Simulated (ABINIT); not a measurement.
## TlBr: electron–phonon self-energy of the band edges in ABINIT

Wanted: Fan–Migdal and Debye–Waller terms at the band edges of TlBr, and their convergence with the wavevector mesh.

Method: DFT LDA, scalar-relativistic, plane waves, PseudoDojo norm-conserving pseudopotentials, in ABINIT 10.8.3.

## 1. Starting point

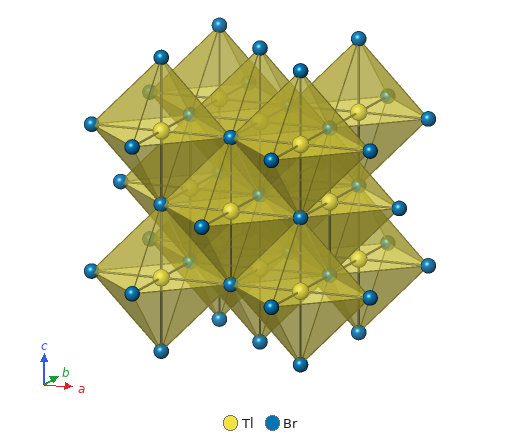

The cell as given, slightly off an axis (thallium yellow, bromine blue). This picture shows the conventional cell, with its axes. Some periodic images of atoms are drawn too.

## 2. Relaxing the structure

Gaps and masses hang on the geometry, which is therefore relaxed at this level first.

relax.abi

```
# relaxation
ionmov 2
optcell 2
ecutsm 0.5
dilatmx 1.08
ntime 40
tolmxf 2.0d-06
tolvrs 1.0d-14
prtwf 0
prtden 0
chksymtnons 0

# basis, mesh and filling
ecut 31.0
ngkpt 6 6 6
nshiftk 1
shiftk 0.0 0.0 0.0
istwfk *1
occopt 1
nband 10
nstep 100
diemac 9.0
prtebands 0
prtgsr 0

# cell and atoms
acell 8.931527446 8.931527446 8.931527446
rprim 
    -0.7071067812 0.0 0.7071067812
    0.0 0.7071067812 0.7071067812
    -0.7071067812 0.7071067812 0.0
ntypat 2
znucl 81 35
natom 2
typat 1 2
xred 
    0.0 0.0 0.0
    0.5 0.5 0.5
pp_dirpath "./pseudo"
pseudos "Tl.upf, Br.upf"
```

On the command line:

```bash
> OMP_NUM_THREADS=1 mpirun -n 4 abinit relax.abi > relax.log
```

Numbers of over 12 decimals in the logs are rounded to 6 here.

Output:

```text
- input  file    -> relax.abi
- output file    -> relax.abo
- root for input  files -> relaxi
- root for output files -> relaxo

 Symmetries : space group Fm -3 m (#225); Bravais cF (face-center cubic)
================================================================================
 Values of the parameters that define the memory need of the present run
     intxc =       0    ionmov =       2      iscf =       7    lmnmax =       6
[...]
0.01389    0.11111    0.11111    0.05556
           xangst      0.0000000000E+00  0.0000000000E+00  0.0000000000E+00
[...]
xcart      0.0000000000E+00  0.0000000000E+00  0.0000000000E+00
                      -6.0644323991E+00  6.0644323991E+00  6.0644323991E+00
             xred      0.0000000000E+00  0.0000000000E+00  0.0000000000E+00
                       5.0000000000E-01  5.0000000000E-01  5.0000000000E-01
            znucl       81.00000   35.00000

================================================================================
[key lines of the parts left out:]
pressure_GPa:   5.4933E-05
Total energy (etotal) [Ha]= -7.65113712804460E+01
```

It took 58 s on 4 MPI ranks of Arm Neoverse V1, shared host; peak memory 0.1 GiB.

Relaxation path:

| step | energy less that of the first step (eV) | largest force (eV/Å) | volume (Å³) |
| --- | --- | --- | --- |
| 1 | 0.0000 | 0.0000 | 74.66 |
| 2 | -0.0078 | 0.0000 | 74.12 |
| 3 | -0.0667 | 0.0000 | 64.18 |
| 4 | -0.0714 | 0.0000 | 66.50 |
| 5 | -0.0716 | 0.0000 | 66.12 |
| 6 | -0.0716 | 0.0000 | 66.10 |

| conventional cell, symmetrised | before | after | change |
| --- | --- | --- | --- |
| a (Å) | 6.684 | 6.418 | -4.0 % |
| b (Å) | 6.684 | 6.418 | -4.0 % |
| c (Å) | 6.684 | 6.418 | -4.0 % |
| volume (Å³/atom) | 37.33 | 33.05 | -11.5 % |

The relaxed structure:

```
Tl Br
1.0
    -3.20916    0.00000    3.20916
     0.00000    3.20916    3.20916
    -3.20916    3.20916    0.00000
Tl Br
1 1
Cartesian
  0.0000 0.0000 0.0000
  -3.2092 3.2092 3.2092
```

Numbers from this step:

| Property | Result |
| --- | --- |
| free energy | -2081.9805 eV |
| volume per atom | 33.05 Å³ |
| pressure | 5.49e-5 GPa |

The cell shrank by 11.5 % in volume.

## 3. Ground state

The ground state, with its potential written out for the Sternheimer part of the self-energy.

gs.abi

```
# ground state
tolvrs 1.0d-16
prtden 1
prtwf 1

# basis, mesh and filling
ecut 31.0
ngkpt 8 8 8
nshiftk 1
shiftk 0.0 0.0 0.0
istwfk *1
occopt 1
nband 10
nstep 100
diemac 9.0
prtebands 0
prtgsr 0

# cell and atoms
acell 8.576402547 8.576402547 8.576402547
rprim 
    -0.7071067812 0.0 0.7071067812
    0.0 0.7071067812 0.7071067812
    -0.7071067812 0.7071067812 0.0
ntypat 2
znucl 81 35
natom 2
typat 1 2
xred 
    0.0 0.0 0.0
    0.5 0.5 0.5
pp_dirpath "./pseudo"
pseudos "Tl.upf, Br.upf"

prtpot 1
```

On the command line:

```bash
> OMP_NUM_THREADS=1 mpirun -n 4 abinit gs.abi > gs.log
```

Output:

```text
- input  file    -> gs.abi
- output file    -> gs.abo
- root for input  files -> gsi
- root for output files -> gso

 Symmetries : space group Fm -3 m (#225); Bravais cF (face-center cubic)
================================================================================
 Values of the parameters that define the memory need of the present run
     intxc =       0    ionmov =       0      iscf =       7    lmnmax =       6
     lnmax =       6     mgfft =      45  mpssoang =       3    mqgrid =    3001
[...]
0.04688    0.09375    0.04688    0.02344    0.01172
           xangst      0.0000000000E+00  0.0000000000E+00  0.0000000000E+00
[...]
xcart      0.0000000000E+00  0.0000000000E+00  0.0000000000E+00
                      -6.0644323993E+00  6.0644323993E+00  6.0644323993E+00
             xred      0.0000000000E+00  0.0000000000E+00  0.0000000000E+00
                       5.0000000000E-01  5.0000000000E-01  5.0000000000E-01
            znucl       81.00000   35.00000

================================================================================
[key lines of the parts left out:]
pressure_GPa:  -2.3750E-02
```

Run time: 24 s. Hardware: 4 MPI ranks; peak memory 0.09 GiB; 97 s of CPU time.

This step gave:

```
free energy : -2081.9809 eV
pressure    : -0.02375 GPa
```

The run ends at a pressure of -0.02 GPa.

## 4. Phonons and first-order potentials

Phonons and first-order potentials on the 4×4×4 mesh, with the field response for the long-range dipole terms.

dfpt.abi

```
ndtset 9

# common to the responses
getwfk_filepath "gso_WFK"
nqpt 1
kptopt 3
rfphon 1
rfatpol 1 2
rfdir 1 1 1
tolvrs 1.0d-08
prtpot 1
prtwf 0
prepgkk 0

# d/dk
qpt1 0.0 0.0 0.0
kptopt1 2
rfphon1 0
rfelfd1 2
iscf1 -3
tolvrs1 0.0
tolwfr1 1.0d-18
prtwf1 1
prtpot1 0

# zone centre: displacements and field
qpt2 0.0 0.0 0.0
kptopt2 2
rfelfd2 3
getddk2 1

# the other wavevectors
qpt3 0.25 0.0 0.0
qpt4 0.5 0.0 0.0
qpt5 0.25 0.25 0.0
qpt6 0.5 0.25 0.0
qpt7 -0.25 0.25 0.0
qpt8 0.5 0.5 0.0
qpt9 -0.25 0.5 0.25
getwfq_filepath3 "gso_WFK"
getwfq_filepath4 "gso_WFK"
getwfq_filepath5 "gso_WFK"
getwfq_filepath6 "gso_WFK"
getwfq_filepath7 "gso_WFK"
getwfq_filepath8 "gso_WFK"
getwfq_filepath9 "gso_WFK"

# basis, mesh and filling
ecut 31.0
ngkpt 8 8 8
nshiftk 1
shiftk 0.0 0.0 0.0
istwfk *1
occopt 1
nband 10
nstep 100
diemac 9.0
prtebands 0
prtgsr 0

# cell and atoms
acell 8.576402547 8.576402547 8.576402547
rprim 
    -0.7071067812 0.0 0.7071067812
    0.0 0.7071067812 0.7071067812
    -0.7071067812 0.7071067812 0.0
ntypat 2
znucl 81 35
natom 2
typat 1 2
xred 
    0.0 0.0 0.0
    0.5 0.5 0.5
pp_dirpath "./pseudo"
pseudos "Tl.upf, Br.upf"
```

On the command line:

```bash
> OMP_NUM_THREADS=1 mpirun -n 4 abinit dfpt.abi > dfpt.log
```

Output:

```text
- input  file    -> dfpt.abi
- output file    -> dfpt.abo
- root for input  files -> dfpti
- root for output files -> dfpto

 DATASET    1 : space group Fm -3 m (#225); Bravais cF (face-center cubic)
================================================================================
 Values of the parameters that define the memory need for DATASET  1 (RF).
     intxc =       0      iscf =      -3    lmnmax =       6     lnmax =       6
     mgfft =      45  mpssoang =       3    mqgrid =    3001     natom =       2
[...]
[...]
                       outvars : Printing only first  50 k-points.
           xangst      0.0000000000E+00  0.0000000000E+00  0.0000000000E+00
[...]
xcart      0.0000000000E+00  0.0000000000E+00  0.0000000000E+00
                      -6.0644323993E+00  6.0644323993E+00  6.0644323993E+00
             xred      0.0000000000E+00  0.0000000000E+00  0.0000000000E+00
                       5.0000000000E-01  5.0000000000E-01  5.0000000000E-01
            znucl       81.00000   35.00000

================================================================================
```

Elapsed: 1.6 h, on 4 MPI ranks; peak memory 0.32 GiB.

ε∞:

```
6.03 0.00 0.00
0.00 6.03 0.00
0.00 0.00 6.03
```

The ε∞ is isotropic, 6.03.

## 5. Bands for the sum, n bands 24

The sum over wavevectors needs wavefunctions at k + q, with a few empty bands.

nscf4_20.abi

```
# bands on the mesh of the sum
iscf -2
getden_filepath "gso_DEN"
tolwfr 1.0d-16
nbdbuf 4
prtwf 1

# basis, mesh and filling
ecut 31.0
ngkpt 4 4 4
nshiftk 1
shiftk 0.0 0.0 0.0
istwfk *1
occopt 1
nband 24
nstep 100
diemac 9.0
prtebands 0
prtgsr 0

# cell and atoms
acell 8.576402547 8.576402547 8.576402547
rprim 
    -0.7071067812 0.0 0.7071067812
    0.0 0.7071067812 0.7071067812
    -0.7071067812 0.7071067812 0.0
ntypat 2
znucl 81 35
natom 2
typat 1 2
xred 
    0.0 0.0 0.0
    0.5 0.5 0.5
pp_dirpath "./pseudo"
pseudos "Tl.upf, Br.upf"
```

On the command line:

```bash
> OMP_NUM_THREADS=1 mpirun -n 4 abinit nscf4_20.abi > nscf4_20.log
```

Output:

```text
- input  file    -> nscf4_20.abi
- output file    -> nscf4_20.abo
- root for input  files -> nscf4_20i
- root for output files -> nscf4_20o

 Symmetries : space group Fm -3 m (#225); Bravais cF (face-center cubic)
================================================================================
 Values of the parameters that define the memory need of the present run
     intxc =       0    ionmov =       0      iscf =      -2    lmnmax =       6
     lnmax =       6     mgfft =      45  mpssoang =       3    mqgrid =    3001
[...]
typat      1  2
              wtk        0.01563    0.12500    0.06250    0.09375    0.37500    0.18750
                         0.04688    0.09375
           xangst      0.0000000000E+00  0.0000000000E+00  0.0000000000E+00
[...]
xcart      0.0000000000E+00  0.0000000000E+00  0.0000000000E+00
                      -6.0644323993E+00  6.0644323993E+00  6.0644323993E+00
             xred      0.0000000000E+00  0.0000000000E+00  0.0000000000E+00
                       5.0000000000E-01  5.0000000000E-01  5.0000000000E-01
            znucl       81.00000   35.00000

================================================================================
```

It took 8.7 s on 4 MPI ranks; peak memory 0.07 GiB.

Numbers from this step:

```
gap on the mesh of this run : 1.494 eV
```

## 6. Self-energy, k-mesh 4×4×4, fine mesh 4×4×4

The Fan–Migdal and Debye–Waller terms at the band edges. High empty bands enter by the Sternheimer equation, and the divergence of polar coupling at the zone centre is integrated analytically.

eph_q4.abi

```
# electron-phonon self-energy
optdriver 7
eph_task 4
getddb_filepath "merged_DDB"
getdvdb_filepath "merged_DVDB"
getwfk_filepath "nscf4_20o_WFK"
getpot_filepath "gso_POT"
ddb_ngqpt 4 4 4
eph_ngqpt_fine 4 4 4
eph_stern 1
eph_intmeth 1
zcut 0.01 eV
tmesh 0.0 100.0 9
gw_qprange 0
symsigma 1
eph_frohl_ntheta 12
nfreqsp 241
freqspmax 2.4 eV
prtphdos 0
mixprec 1
boxcutmin 1.1
tolwfr 1.0d-14

# basis, mesh and filling
ecut 31.0
ngkpt 4 4 4
nshiftk 1
shiftk 0.0 0.0 0.0
istwfk *1
occopt 1
nband 20
nstep 100
diemac 9.0
prtebands 0
prtgsr 0

# cell and atoms
acell 8.576402547 8.576402547 8.576402547
rprim 
    -0.7071067812 0.0 0.7071067812
    0.0 0.7071067812 0.7071067812
    -0.7071067812 0.7071067812 0.0
ntypat 2
znucl 81 35
natom 2
typat 1 2
xred 
    0.0 0.0 0.0
    0.5 0.5 0.5
pp_dirpath "./pseudo"
pseudos "Tl.upf, Br.upf"
```

mrgddb.in

```
merged_DDB
merged
8
dfpto_DS2_DDB
dfpto_DS3_DDB
dfpto_DS4_DDB
dfpto_DS5_DDB
dfpto_DS6_DDB
dfpto_DS7_DDB
dfpto_DS8_DDB
dfpto_DS9_DDB
```

mrgdv.in

```
merged_DVDB
merged
28
dfpto_DS2_POT1
dfpto_DS2_POT4
dfpto_DS3_POT1
dfpto_DS3_POT2
dfpto_DS3_POT4
dfpto_DS3_POT5
dfpto_DS4_POT1
dfpto_DS4_POT2
dfpto_DS4_POT4
dfpto_DS4_POT5
dfpto_DS5_POT1
dfpto_DS5_POT4
dfpto_DS6_POT1
dfpto_DS6_POT2
dfpto_DS6_POT3
dfpto_DS6_POT4
dfpto_DS6_POT5
dfpto_DS6_POT6
dfpto_DS7_POT1
dfpto_DS7_POT3
dfpto_DS7_POT4
dfpto_DS7_POT6
dfpto_DS8_POT1
dfpto_DS8_POT4
dfpto_DS9_POT1
dfpto_DS9_POT2
dfpto_DS9_POT4
dfpto_DS9_POT5
```

On the command line:

```bash
> OMP_NUM_THREADS=1 mpirun -n 4 abinit eph_q4.abi > eph_q4.log
```

Output:

```text
- input  file    -> eph_q4.abi
- output file    -> eph_q4.abo
- root for input  files -> eph_q4i
- root for output files -> eph_q4o

 Symmetries : space group Fm -3 m (#225); Bravais cF (face-center cubic)
================================================================================
 Values of the parameters that define the memory need of the present run
     intxc =       0    ionmov =       0      iscf =       7    lmnmax =       6
     lnmax =       6     mgfft =      24  mpssoang =       3    mqgrid =    3001
[...]
tolwfr      1.00000000E-14
            tmesh      0.00000000E+00  1.00000000E+02  9.00000000E+00
            typat      1  2
           xangst      0.0000000000E+00  0.0000000000E+00  0.0000000000E+00
[...]
xcart      0.0000000000E+00  0.0000000000E+00  0.0000000000E+00
                      -6.0644323993E+00  6.0644323993E+00  6.0644323993E+00
             xred      0.0000000000E+00  0.0000000000E+00  0.0000000000E+00
                       5.0000000000E-01  5.0000000000E-01  5.0000000000E-01
             zcut      3.67493222E-04 Hartree
            znucl       81.00000   35.00000

================================================================================
```

The job ended after 4 s (4 MPI ranks; peak memory 0.09 GiB; 16 s of CPU time).

Bands 1 to 10 are filled. Self energy, by row:

| T (K) | k1 | k2 | k3 | band | E_KS (eV) | E_QP (eV) | E_QP - E_KS (eV) | Re Sigma(E_KS) (eV) | Im Sigma(E_KS) (eV) | Z | Fan-Migdal (eV) | Debye-Waller (eV) |
| --- | --- | --- | --- | --- | --- | --- | --- | --- | --- | --- | --- | --- |
| 0 | 0.5 | 0 | 0 | 10 | 2.192 | 2.308 | 0.116 | 0.119 | 0 | 0.979 | -0.341 | 0.46 |
| 0 | 0.5 | 0 | 0 | 11 | 3.686 | 3.571 | -0.115 | -0.117 | 0 | 0.986 | -0.214 | 0.097 |
| 300 | 0.5 | 0 | 0 | 10 | 2.192 | 2.207 | 0.015 | 0.02 | -0.003 | 0.78 | -5.959 | 5.979 |
| 300 | 0.5 | 0 | 0 | 11 | 3.686 | 3.602 | -0.084 | -0.098 | -0.002 | 0.856 | -1.297 | 1.199 |
| 600 | 0.5 | 0 | 0 | 10 | 2.192 | 2.141 | -0.05 | -0.079 | -0.006 | 0.64 | -12.01 | 11.93 |
| 600 | 0.5 | 0 | 0 | 11 | 3.686 | 3.627 | -0.059 | -0.079 | -0.003 | 0.749 | -2.471 | 2.392 |

Non-adiabatic Allen-Heine-Cardona theory, fixed cell. Table of shift of the fundamental gap, on the mass shell by temperature:

| temperature (K) | shift of the fundamental gap, on the mass shell (meV) |
| --- | --- |
| 0 | -236 |
| 100 | -197 |
| 200 | -158 |
| 300 | -118 |
| 400 | -79 |
| 500 | -39 |
| 600 | 0 |
| 700 | 40 |
| 800 | 79 |

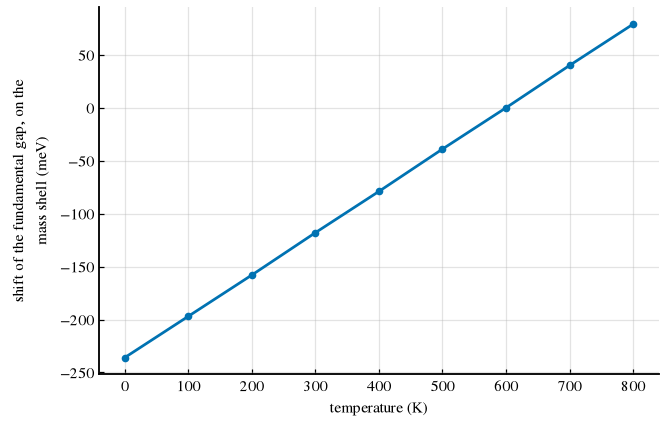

Shift of the fundamental gap, on the mass shell, plotted against temperature.

## 7. Self-energy, k-mesh 8×8×8, fine mesh 8×8×8

A denser mesh for the sum, with the potentials interpolated from the coarse one.

eph_q8.abi, as its differences from eph_q4.abi of step 6:

```diff
@@ -5,6 +5,6 @@
 getdvdb_filepath "merged_DVDB"
-getwfk_filepath "nscf4_20o_WFK"
+getwfk_filepath "nscf8_20o_WFK"
 getpot_filepath "gso_POT"
 ddb_ngqpt 4 4 4
-eph_ngqpt_fine 4 4 4
+eph_ngqpt_fine 8 8 8
 eph_stern 1
@@ -25,3 +25,3 @@
 ecut 31.0
-ngkpt 4 4 4
+ngkpt 8 8 8
 nshiftk 1
```

On the command line:

```bash
> OMP_NUM_THREADS=1 mpirun -n 4 abinit eph_q8.abi > eph_q8.log
```

Output:

```text
- input  file    -> eph_q8.abi
- output file    -> eph_q8.abo
- root for input  files -> eph_q8i
- root for output files -> eph_q8o

 Symmetries : space group Fm -3 m (#225); Bravais cF (face-center cubic)
================================================================================
 Values of the parameters that define the memory need of the present run
     intxc =       0    ionmov =       0      iscf =       7    lmnmax =       6
     lnmax =       6     mgfft =      24  mpssoang =       3    mqgrid =    3001
[...]
tolwfr      1.00000000E-14
            tmesh      0.00000000E+00  1.00000000E+02  9.00000000E+00
            typat      1  2
           xangst      0.0000000000E+00  0.0000000000E+00  0.0000000000E+00
[...]
xcart      0.0000000000E+00  0.0000000000E+00  0.0000000000E+00
                      -6.0644323993E+00  6.0644323993E+00  6.0644323993E+00
             xred      0.0000000000E+00  0.0000000000E+00  0.0000000000E+00
                       5.0000000000E-01  5.0000000000E-01  5.0000000000E-01
             zcut      3.67493222E-04 Hartree
            znucl       81.00000   35.00000

================================================================================
```

Run time: 9.6 s. Hardware: 4 MPI ranks; peak memory 0.11 GiB; 38 s of CPU time.

Bands 1 to 10 are filled. Self energy, by row:

| T (K) | k1 | k2 | k3 | band | E_KS (eV) | E_QP (eV) | E_QP - E_KS (eV) | Re Sigma(E_KS) (eV) | Im Sigma(E_KS) (eV) | Z | Fan-Migdal (eV) | Debye-Waller (eV) |
| --- | --- | --- | --- | --- | --- | --- | --- | --- | --- | --- | --- | --- |
| 0 | 0.5 | 0 | 0 | 10 | 2.192 | 2.254 | 0.062 | 0.063 | 0 | 0.975 | -0.382 | 0.445 |
| 0 | 0.5 | 0 | 0 | 11 | 3.686 | 3.626 | -0.06 | -0.061 | 0 | 0.983 | -0.155 | 0.094 |
| 300 | 0.5 | 0 | 0 | 10 | 2.192 | 2.216 | 0.024 | 0.031 | -0.003 | 0.797 | -5.061 | 5.092 |
| 300 | 0.5 | 0 | 0 | 11 | 3.686 | 3.626 | -0.059 | -0.069 | -0.002 | 0.863 | -1.073 | 1.004 |
| 600 | 0.5 | 0 | 0 | 10 | 2.192 | 2.193 | 0.001 | 0.001 | -0.005 | 0.663 | -10.15 | 10.15 |
| 600 | 0.5 | 0 | 0 | 11 | 3.686 | 3.626 | -0.06 | -0.079 | -0.003 | 0.759 | -2.08 | 2.002 |

Non-adiabatic Allen-Heine-Cardona theory, fixed cell. Table of shift of the fundamental gap, on the mass shell by temperature:

| temperature (K) | shift of the fundamental gap, on the mass shell (meV) |
| --- | --- |
| 0 | -124 |
| 100 | -114 |
| 200 | -106 |
| 300 | -100 |
| 400 | -93 |
| 500 | -86 |
| 600 | -80 |
| 700 | -74 |
| 800 | -67 |

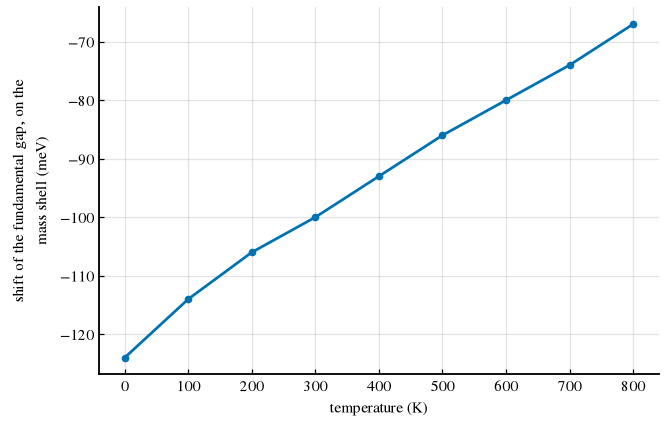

Shift of the fundamental gap, on the mass shell against temperature.

On the mass shell the zero-point shift moves by +112 meV from the mesh before.

## 8. Self-energy, k-mesh 16×16×16, fine mesh 16×16×16

A denser mesh for the sum, with the potentials interpolated from the coarse one.

eph_q16.abi, as its differences from eph_q8.abi of step 7:

```diff
@@ -5,6 +5,6 @@
 getdvdb_filepath "merged_DVDB"
-getwfk_filepath "nscf8_20o_WFK"
+getwfk_filepath "nscf16_20o_WFK"
 getpot_filepath "gso_POT"
 ddb_ngqpt 4 4 4
-eph_ngqpt_fine 8 8 8
+eph_ngqpt_fine 16 16 16
 eph_stern 1
@@ -25,3 +25,3 @@
 ecut 31.0
-ngkpt 8 8 8
+ngkpt 16 16 16
 nshiftk 1
```

On the command line:

```bash
> OMP_NUM_THREADS=1 mpirun -n 4 abinit eph_q16.abi > eph_q16.log
```

Output:

```text
- input  file    -> eph_q16.abi
- output file    -> eph_q16.abo
- root for input  files -> eph_q16i
- root for output files -> eph_q16o

 Symmetries : space group Fm -3 m (#225); Bravais cF (face-center cubic)
================================================================================
 Values of the parameters that define the memory need of the present run
     intxc =       0    ionmov =       0      iscf =       7    lmnmax =       6
     lnmax =       6     mgfft =      24  mpssoang =       3    mqgrid =    3001
[...]
tolwfr      1.00000000E-14
            tmesh      0.00000000E+00  1.00000000E+02  9.00000000E+00
            typat      1  2
           xangst      0.0000000000E+00  0.0000000000E+00  0.0000000000E+00
[...]
xcart      0.0000000000E+00  0.0000000000E+00  0.0000000000E+00
                      -6.0644323993E+00  6.0644323993E+00  6.0644323993E+00
             xred      0.0000000000E+00  0.0000000000E+00  0.0000000000E+00
                       5.0000000000E-01  5.0000000000E-01  5.0000000000E-01
             zcut      3.67493222E-04 Hartree
            znucl       81.00000   35.00000

================================================================================
```

Wall time 43 s (4 MPI ranks); peak memory 0.18 GiB; 2.8 min of CPU time.

Bands 1 to 10 are filled. Self energy, by row:

| T (K) | k1 | k2 | k3 | band | E_KS (eV) | E_QP (eV) | E_QP - E_KS (eV) | Re Sigma(E_KS) (eV) | Im Sigma(E_KS) (eV) | Z | Fan-Migdal (eV) | Debye-Waller (eV) |
| --- | --- | --- | --- | --- | --- | --- | --- | --- | --- | --- | --- | --- |
| 0 | 0.5 | 0 | 0 | 10 | 2.192 | 2.227 | 0.035 | 0.037 | 0 | 0.953 | -0.409 | 0.446 |
| 0 | 0.5 | 0 | 0 | 11 | 3.686 | 3.653 | -0.033 | -0.034 | 0 | 0.966 | -0.128 | 0.094 |
| 300 | 0.5 | 0 | 0 | 10 | 2.192 | 2.207 | 0.015 | 0.02 | -0.004 | 0.726 | -5.135 | 5.155 |
| 300 | 0.5 | 0 | 0 | 11 | 3.686 | 3.643 | -0.043 | -0.054 | -0.002 | 0.802 | -1.07 | 1.016 |
| 600 | 0.5 | 0 | 0 | 10 | 2.192 | 2.198 | 0.006 | 0.01 | -0.008 | 0.57 | -10.27 | 10.28 |
| 600 | 0.5 | 0 | 0 | 11 | 3.686 | 3.634 | -0.052 | -0.078 | -0.005 | 0.67 | -2.103 | 2.025 |

Non-adiabatic Allen-Heine-Cardona theory, fixed cell. The shift of the fundamental gap, on the mass shell by temperature:

| temperature (K) | shift of the fundamental gap, on the mass shell (meV) |
| --- | --- |
| 0 | -71 |
| 100 | -67 |
| 200 | -70 |
| 300 | -74 |
| 400 | -79 |
| 500 | -83 |
| 600 | -88 |
| 700 | -93 |
| 800 | -97 |

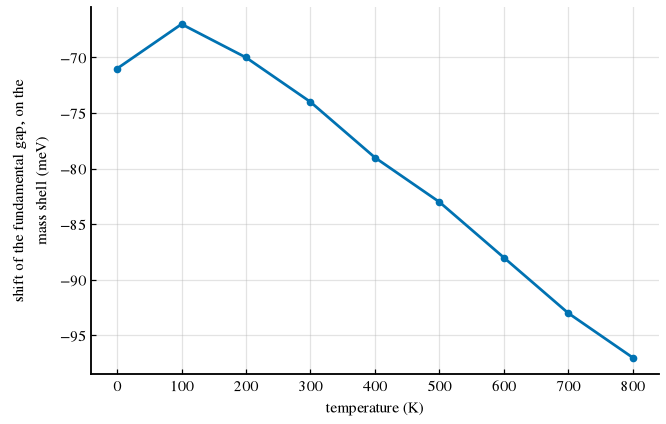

Shift of the fundamental gap, on the mass shell against temperature.

On the mass shell the zero-point shift moves by +53 meV from the mesh before.

[end of part 1 of 2]

[Launcher and loader lines and one remark on files are left out of these logs.]

[Logs are printed without paths, hosts, clocks, repeated set-up lines and the standing remarks that a program may print on its own settings, such as how far it seeks lower states.]

[Hosts, paths, dates, database ids (printed as entryN), source tags and the programs' standing remarks are cut or masked in the printed files.]
